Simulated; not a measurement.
# MgNaH (singlet): correlated methods under varied settings at angle Na1–Mg2–H3 = 123.6°

Aim: run MgNaH (singlet) at one geometry under a spread of methods and options, and see what each costs and gives.

The runs use an electronic-structure code, Gaussian basis; the settings change from run to run.

26 further runs of the same task are left out: 14 for a known fault of the program, 9 that didn't finish, 3 set aside as unsound or not needed. Runs told in other sessions of the task aren't counted.

## 1. What is computed

The geometry derives from a PBE0/def2-TZVP stationary point (not a proven minimum). One angle is set to the value named; bond lengths are kept.

3 atoms, charge 0, spin multiplicity 1.

Atoms are counted from 1 here; the program's logs count them from 0.

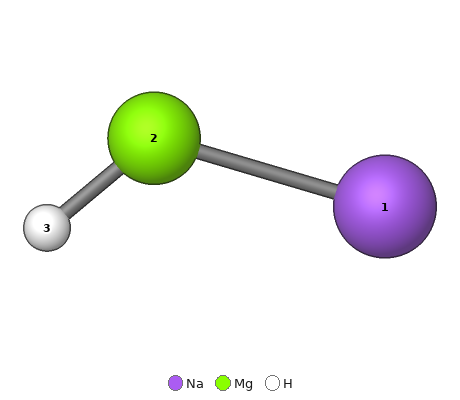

The structure; sodium purple, magnesium green, hydrogen white; atoms are numbered from 1 in the order of the file.

## 2. HF/def2-SVPD

in.yaml

```yaml
crystal:
  periodic: [false, false, false]
  atoms:
    - {symbol: Na, position_ang: [0.729674, 0.000000, 1.425107]}
    - {symbol: Mg, position_ang: [-0.695586, 0.000000, -1.232992]}
    - {symbol: H, position_ang: [0.130149, 0.000000, -2.772982]}
basis:
  gaussian: {orbitals: def2-SVPD}
magnetization: {spin_polarized: false}
hamiltonian: {xc: hf}
output: {forces: true, orbitals: {seedname: orbitals}}
```

Launch:

```bash
$ dft run in.yaml --threads 1 --pin off --events-out ev --progress --plain --max-ram 2393MiB
```

Log:

```text
Functional definition: HF
  name "HF"
  cite "Fock, Z. Phys. 61, 126 (1930) doi:10.1007/BF01340294"
  parent pbe
  exchange = exact_x
  correlation = 0
393 factors; integrals over basis functions are off by at most 3.9e-4 eV
mean field evaluation 1: about -9846.5880 eV, gradient 7.1e0 eV
mean field evaluation 2: about -9846.5988 eV, gradient 7.1e0 eV
mean field evaluation 4: about -9847.1031 eV, gradient 4.9e-1 eV
mean field evaluation 8: about -9847.1073 eV, gradient 4.2e-4 eV
mean field -9847.10725197 eV, -361.8745169008 hartree, gradient 9.8e-6 eV, S^2 0.000000; 0 other end points of the search recorded, 0 dependent functions left out
the calculation of the forces begins
reference -9847.10725197 eV, -361.8745169008 hartree; 12, 12 occupied and 35, 35 virtual orbitals, 393 factors
Total energy: -9847.10725197 eV, -361.8745169008 hartree
Atom 0 at     0.729674     0.000000     1.425107 Å, force    -0.102989    -0.000000     0.281708 eV/Å
Atom 1 at    -0.695586     0.000000    -1.232992 Å, force     0.377087    -0.000000     0.024869 eV/Å
Atom 2 at     0.130149     0.000000    -2.772982 Å, force    -0.274098     0.000000    -0.306578 eV/Å
Dipole moment:     0.338184     0.000000     1.068398 e Å
```

It took 0.24 s on 1 thread of Intel Xeon at 2.60GHz, shared host.

## 3. HF/aug-cc-pVDZ

in.yaml: that of step 2 with these lines changed.

```diff
@@ -7,3 +7,3 @@
 basis:
-  gaussian: {orbitals: def2-SVPD}
+  gaussian: {orbitals: aug-cc-pVDZ, point_charges: [{charge: -1.00, position_ang: [4.602, 0.308, -0.735]}]}
 magnetization: {spin_polarized: false}
```

The command is unchanged.

Log, cut to the lines that bear on the results:

```text
Functional definition: HF
  name "HF"
  cite "Fock, Z. Phys. 61, 126 (1930) doi:10.1007/BF01340294"
  parent pbe
[...]
599 factors; integrals over basis functions are off by at most 5.3e-4 eV
[...]
mean field -9851.05932534 eV, -362.0197529184 hartree, gradient 6.4e-6 eV, S^2 0.000000; 0 other end points of the search recorded, 0 dependent functions left out
[...]
reference -9851.05932534 eV, -362.0197529184 hartree; 12, 12 occupied and 51, 51 virtual orbitals, 599 factors
Total energy: -9851.05932534 eV, -362.0197529184 hartree
Atom 0 at     0.729674     0.000000     1.425107 Å, force     0.260182     0.030230    -0.012780 eV/Å
Atom 1 at    -0.695586     0.000000    -1.232992 Å, force     0.261930    -0.005232     0.089373 eV/Å
Atom 2 at     0.130149     0.000000    -2.772982 Å, force    -0.344858    -0.007771    -0.348484 eV/Å
Dipole moment:     0.959199     0.038013     1.074894 e Å
```

Wall time 0.69 s (1 thread of Intel Xeon at 2.60GHz, shared host).

## 4. CISD/6-31G

in.yaml

```yaml
crystal:
  periodic: [false, false, false]
  atoms:
    - {symbol: Na, position_ang: [0.729674, 0.000000, 1.425107]}
    - {symbol: Mg, position_ang: [-0.695586, 0.000000, -1.232992]}
    - {symbol: H, position_ang: [0.130149, 0.000000, -2.772982]}
basis:
  gaussian: {orbitals: 6-31G}
correlation: {active_space: {ras: {orbitals: [2, 0, 16], electrons: 4, max_holes: 2, max_particles: 2}, fixed_orbitals: true}}
scf: {lower_state_search: full}
output: {forces: true}
```

Same command.

Log, cut to the lines that bear on the results:

```text
Functional definition: HF
  name "HF"
  cite "Fock, Z. Phys. 61, 126 (1930) doi:10.1007/BF01340294"
  parent pbe
[...]
296 factors; integrals over basis functions are off by at most 1.1e-4 eV
[...]
mean field -9849.87146334 eV, -361.9760997952 hartree, gradient 1.9e-6 eV, S^2 0.000000; 0 other end points of the search recorded, 0 dependent functions left out
reference -9849.87146334 eV, -361.9760997952 hartree; 12, 12 occupied and 16, 16 virtual orbitals, 296 factors
state -9851.03480259 eV, -362.0188517240 hartree
[...]
Total energy: -9851.03480259 eV, -362.0188517240 hartree
Atom 0 at     0.729674     0.000000     1.425107 Å, force    -0.096673     0.000000     0.248185 eV/Å
Atom 1 at    -0.695586     0.000000    -1.232992 Å, force     0.205090    -0.000000     0.289196 eV/Å
Atom 2 at     0.130149     0.000000    -2.772982 Å, force    -0.108417    -0.000000    -0.537381 eV/Å
Dipole moment:     0.229813     0.000000     0.880080 e Å
```

Wall time 0.39 s (1 thread of Intel Xeon at 2.60GHz, shared host).

From the report: 833 determinants.

## 5. BCCD(T)/cc-pVDZ

in.yaml

```yaml
crystal:
  periodic: [false, false, false]
  atoms:
    - {symbol: Na, position_ang: [0.729674, 0.000000, 1.425107]}
    - {symbol: Mg, position_ang: [-0.695586, 0.000000, -1.232992]}
    - {symbol: H, position_ang: [0.130149, 0.000000, -2.772982]}
basis:
  gaussian: {orbitals: cc-pVDZ}
magnetization: {spin_polarized: true, initial_magnetization: 0}
hamiltonian: {xc: {name: PBE}}
correlation: {method: bccd_t, electrons: outside_noble_gas}
accuracy: high
scf: {lower_state_search: off}
```

The command is unchanged.

Log, cut to the lines that bear on the results:

```text
Functional definition: PBE
  name "PBE"
  cite "Perdew, Burke & Ernzerhof, Phys. Rev. Lett. 77, 3865 (1996) doi:10.1103/PhysRevLett.77.3865"
  parent pbe
[...]
834 factors; integrals over basis functions are off by at most 3.4e-9 eV
[...]
mean field -9869.15911381 eV, -362.6849078763 hartree, gradient 3.5e-9 eV, S^2 0.000000; 0 other end points of the search recorded, 0 dependent functions left out
10 core orbitals not correlated: weight in the atoms' cores, before any rotation towards them, 1.000 or more for the frozen orbitals, at most 0.000 for the correlated occupied ones
reference -9850.40830353 eV, -361.9958283083 hartree; 2, 2 occupied and 29, 29 virtual orbitals, 834 factors
second order -1.31355871 eV of doubles, -0.09925314 eV of singles
cycle   1  -1.70823738 eV  change   -3.0e-1 eV  update   6.8e-2
[...]
cycle  29  -1.87539961 eV  change  -2.2e-10 eV  update  3.7e-10
perturbative correction -0.02574068 eV, -0.0009459526 hartree
Total energy: -9852.30944383 eV, -362.0656939256 hartree
Checks for a lower state left out: stability, starts, cluster_reference, orbital_swaps, neighbouring_geometries, increment
```

It took 4.2 s on 1 thread of Intel Xeon at 2.60GHz, shared host.

From the report: ⟨S²⟩ of the determinant 0.000 (pure singlet: 0.00); correlation -1.9011 eV; largest double amplitude 0.09.

## 6. The runs in one table

| level | correlated | functions | energy (eV) | time |
| --- | --- | --- | --- | --- |
| HF/def2-SVPD |  | 47 | -9847.1073 | 0.24 s |
| HF/aug-cc-pVDZ (beside a point charge) |  | 63 | -9851.0593 | 0.69 s |
| CISD/6-31G | outside noble gas | 28 | -9851.0348 | 0.39 s |
| BCCD(T)/cc-pVDZ (on PBE orbitals) | outside noble gas | 41 | -9852.3094 | 4.2 s |

## 7. What came out

```
quantity                                     value
    runs                                         4
quickest                      HF/def2-SVPD, 0.24 s
 slowest  BCCD(T)/cc-pVDZ (on PBE orbitals), 4.2 s
```

In words: Total energies in different bases, with other cores or another treatment of relativity can't be set against each other. BCCD(T)/cc-pVDZ (on PBE orbitals) took 17 times as long as HF/def2-SVPD; the jobs differ in more than the method.
